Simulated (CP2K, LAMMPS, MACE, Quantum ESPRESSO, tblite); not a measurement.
# Bulk modulus of glassy 58SiO2-21B2O3-11Na2O-11K2O (mol %) (65 atoms) across programs

Aim: pressure against volume for glassy 58SiO2-21B2O3-11Na2O-11K2O (mol %) (65 atoms), with plane waves as the reference.

The results are calculated values.

### 1. The cell

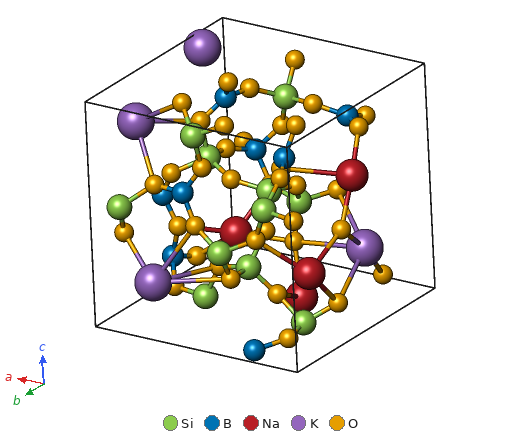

The cell (silicon green, boron blue, sodium red, potassium purple, oxygen orange). Bonds to atoms that aren't drawn are left out.

The cell holds 65 atoms (11 Si, 8 B, 4 Na, 4 K and 38 O), with edges of 9.64, 9.64 and 9.64 Å. Recipe: 65 atoms (11 Si, 8 B, 4 Na, 4 K, 38 O) placed at random at 2.27 g/cm³, melted at 3000 K for 20 ps at fixed volume with the Buckingham and Coulomb pair potential of Guillot and Sator (Geochim. Cosmochim. Acta 71, 1249 (2007)) with the boron terms of Wang et al. (J. Non-Cryst. Solids 498, 294 (2018)). Quenched from 3000 K to 300 K at 20 K/ps and fixed volume, held 10 ps at zero pressure. Then the atoms were relaxed with MACE MP-0b3 medium in the fixed cell.

### 2. The reference input

Quantum ESPRESSO 7.5: Kohn-Sham DFT, PBE, SSSP efficiency 1.3.0 pseudopotentials, plane waves. Its input, pw.in, for the unchanged cell:

```
&control
  calculation = 'scf'
  pseudo_dir = './pseudo'
  outdir = './tmp'
  disk_io = 'none'
  tprnfor = .true.
  tstress = .true.
/
&system
  ibrav = 0
  nat = 65
  ntyp = 5
  ecutwfc = 60
  ecutrho = 480
  nosym = .true.
  occupations = 'smearing'
  smearing = 'fd'
  degauss = 0.003675
/
&electrons
  conv_thr = 3.3e-07
  electron_maxstep = 100
  mixing_beta = 0.4
  mixing_mode = 'plain'
  diagonalization = 'david'
/
ATOMIC_SPECIES
Si 28.085 Si.upf
B 10.810 B.upf
Na 22.990 Na.upf
K 39.098 K.upf
O 15.999 O.upf
CELL_PARAMETERS angstrom
9.64042 0.00000 0.00000
0.00000 9.64042 0.00000
0.00000 0.00000 9.64042
ATOMIC_POSITIONS crystal
Si 0.49099 0.23822 0.37499
Si 0.89677 0.93733 0.52968
Si 0.41360 0.92681 0.41803
Si 0.44882 0.50730 0.53128
[... 59 atom lines left out ...]
O 0.17595 0.80324 0.04228
O 0.17622 0.23612 0.77038
K_POINTS gamma
```

```console
$ OMP_NUM_THREADS=1 mpirun -np 2 pw.x -in pw.in > output.txt
```

Run time: 3.1 min. Hardware: 2 MPI ranks of Intel Xeon Platinum 8375C at 2.90GHz (Ice Lake), shared host; peak memory 2.4 GiB.

It converged with an r.m.s. force component of 0.086 eV/Å and a pressure of 0.17 GPa.

### 3. The levels

Every level solves the same cells as single points. CPU time is summed over a level's finished runs, on a host shared with the other runs, so it is rough; the force column is the median over cells of the r.m.s. difference of force components from the reference.

```
                level                        basis or training data  k-points  runs finished  CPU time  peak memory (GiB)  force difference (meV/Å)
              QE, PBE       plane waves, SSSP efficiency, 60/480 Ry         Γ         3 of 3    19 min                2.5                 reference
CP2K double zeta, PBE   DZVP-MOLOPT-SR, GTH-PBE potentials, 1200 Ry         Γ         3 of 3         -                  -                       139
CP2K double zeta, LDA  DZVP-MOLOPT-SR, GTH-PADE potentials, 1200 Ry         Γ         3 of 3         -                  -                       187
      tblite GFN1-xTB    tight binding with its own dispersion term         Γ         3 of 3         -                  -                       336
   MACE MP-0b3 medium            trained on PBE(+U) plane-wave data         -         3 of 3         -                  -                        85
    MACE MPA-0 medium            trained on PBE(+U) plane-wave data         -         3 of 3         -                  -                        74
```

The reference's own r.m.s. force component runs from 84 to 86 meV/Å over these cells. MACE MP-0b3 medium relaxed the atoms, so in the cells that it relaxed its own forces are small, and its entry isn't an independent test there.

### 4. Pressure against volume

The cell is scaled evenly, and at each volume MACE MP-0b3 medium relaxes the atoms again before the single points. The unchanged volume is 13.784 Å³ an atom. Pressures in GPa:

```csv
level,-3 %,0,+3 %
"QE, PBE",1.51,0.17,-1.05
"CP2K double zeta, PBE",2.03,0.71,-0.51
"CP2K double zeta, LDA",-4.54,-5.55,-6.48
tblite GFN1-xTB,0.32,-0.77,-1.80
MACE MP-0b3 medium,1.60,0.32,-0.88
MACE MPA-0 medium,1.93,0.52,-0.78
```

Energy less that of the unchanged cell at the same level, in meV an atom:

| level | -3 % | +3 % |
| --- | --- | --- |
| QE, PBE | 2.46 | 0.45 |
| CP2K double zeta, PBE | 1.65 | 1.38 |
| CP2K double zeta, LDA | -6.65 | 9.20 |
| tblite GFN1-xTB | -2.85 | 3.77 |
| MACE MP-0b3 medium | 2.31 | 0.73 |
| MACE MPA-0 medium | 3.23 | 0.06 |

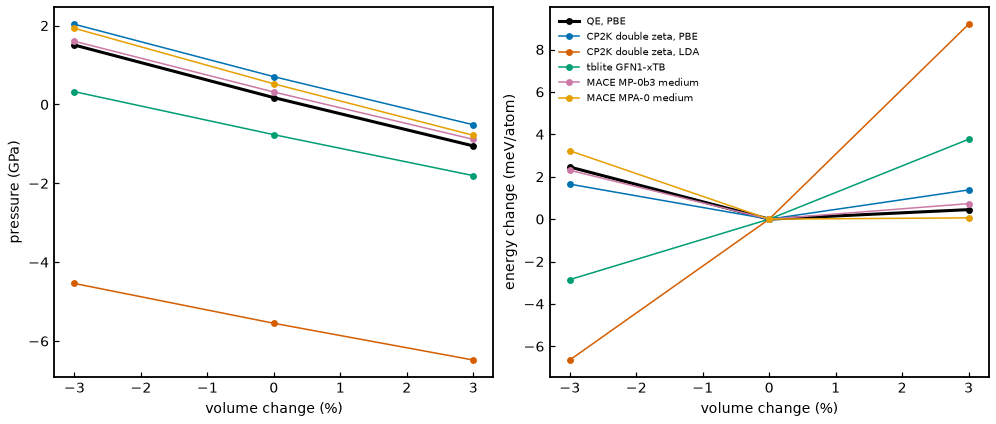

Pressure and energy against volume, by level.

### 5. Moduli

From the three volumes nearest the unchanged one: B from the slope of pressure against ln V and from the curvature of the energy, the pressure that the slope of the energy implies, and the volume change at which the printed pressure crosses zero (a dash if it doesn't within the range).

```csv
level,B from pressures (GPa),B from energies (GPa),printed pressure (GPa),pressure from energies (GPa),zero pressure at (%)
"QE, PBE",42.6,37.6,0.17,0.39,+0.4
"CP2K double zeta, PBE",42.5,39.1,0.71,0.05,+1.7
"CP2K double zeta, LDA",32.3,32.9,-5.55,-3.07,-
tblite GFN1-xTB,35.5,11.8,-0.77,-1.28,-2.1
MACE MP-0b3 medium,41.4,39.3,0.32,0.31,+0.8
MACE MPA-0 medium,45.2,42.5,0.52,0.61,+1.2
```

As a check by hand on the reference: from -3 to +3 % the pressure falls by 2.56 GPa while ln V grows by 0.0600, a ratio of 42.6 GPa.

Gap between the highest filled and the lowest empty level on the runs' k-points, in eV:

```
                level  -3 %     0  +3 %
              QE, PBE  3.22  3.13  3.11
CP2K double zeta, PBE  3.19  3.10  3.08
CP2K double zeta, LDA  3.01  2.93  2.92
```

### 6. What came out

The plane-wave reference (PBE) gives a bulk modulus of 42.6 GPa from its pressures, at a volume where its pressure is 0.17 GPa; that pressure crosses zero at +0.4 %. Other programs at PBE: CP2K double zeta, PBE 42.5 GPa (+0 %); its pressure lies +0.53 GPa from the reference's. Other functionals: CP2K double zeta, LDA 32.3 GPa (-24 %); its pressure lies -5.72 GPa from the reference's.

Learned potentials: MACE MP-0b3 medium 41.4 GPa (-3 %) and MACE MPA-0 medium 45.2 GPa (+6 %); their pressures lie +0.14 to +0.35 GPa from the reference's. Tight binding: tblite GFN1-xTB 35.5 GPa (-17 %); its pressure lies -0.94 GPa from the reference's. The moduli are read at one volume but at unlike pressures, and a cell under tension is as a rule softer than one under compression. Moduli from the energies run from 12 to 42 GPa and part from those from pressures by as much as -67 % (tblite GFN1-xTB); they rest on small differences of energy, and for levels other than MACE MP-0b3 medium they hold the work of leftover forces. Printed pressure and the slope of the energy part noticeably for CP2K double zeta, LDA; the atoms move along a path that isn't these levels' own, so their forces do work along it, and an error in the stress can't be told from that. The reference's gap falls as the cell grows, from 3.22 eV at -3 % to 3.11 eV at +3 %.

Caveats: The atoms follow MACE MP-0b3 medium, not each level's own minimum, so these moduli only approach relaxed ones and hang on that choice. Three points at finite strain give rough moduli, at the given volume rather than at zero pressure. Pressures at a fixed plane-wave cutoff or in a small atom-centred basis hold some basis error. The quench rate of 20 K/ps is many orders above laboratory rates, so the cell is likely richer in defects and strain than a real sample. The reference samples only Γ, in a cell whose shortest periodic width is 10 Å. The reference isn't exact: its cutoffs and mesh weren't converged further here. Where levels are smeared, the DFT runs use Fermi–Dirac occupations at 580 K (0.05 eV), and energies are free energies.

[Logs are printed without paths, hosts, clocks, repeated set-up lines and the standing remarks that a program may print on its own settings, such as how far it seeks lower states.]

[Hosts, paths, dates, database ids (printed as entryN), source tags and the programs' standing remarks are cut or masked in the printed files.]
